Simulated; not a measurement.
# Structure of ZnSnAs₂

ZnSnAs₂ (space group I4̄2d, No. 122); a = 5.856 Å and c = 11.769 Å. This is the relaxed structure, by PBE with D3(BJ) dispersion.

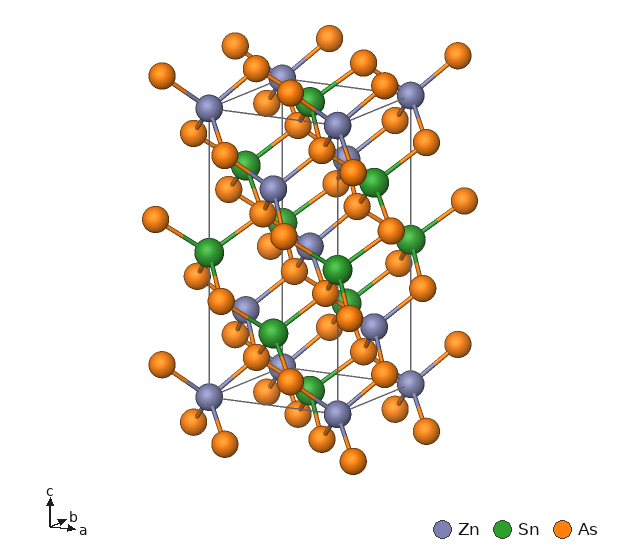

Thin lines mark the conventional cell. Atoms beyond the cell are drawn where they complete the neighbours of those inside.

Each Zn has four As neighbours, 2.46 Å away, at the corners of a tetrahedron. Each Sn has four As neighbours, 2.63 Å away, at the corners of a tetrahedron. The ZnAs₄ tetrahedra share corners with one another. The SnAs₄ tetrahedra share corners with one another. Each As is bound to two Sn and two Zn. The bonds link all atoms into one three-dimensional net.

The conventional cell holds 4 formula units in 403.6 Å³, which makes a density of 5.50 g/cm³.

Run time: 53 s on 4 threads of Intel Xeon Platinum 8559C (Emerald Rapids), shared host (cell relaxation, PBE+D3(BJ), ZnSnAs2, 8 atoms, k-mesh 8×8×8, cutoff 420 eV).
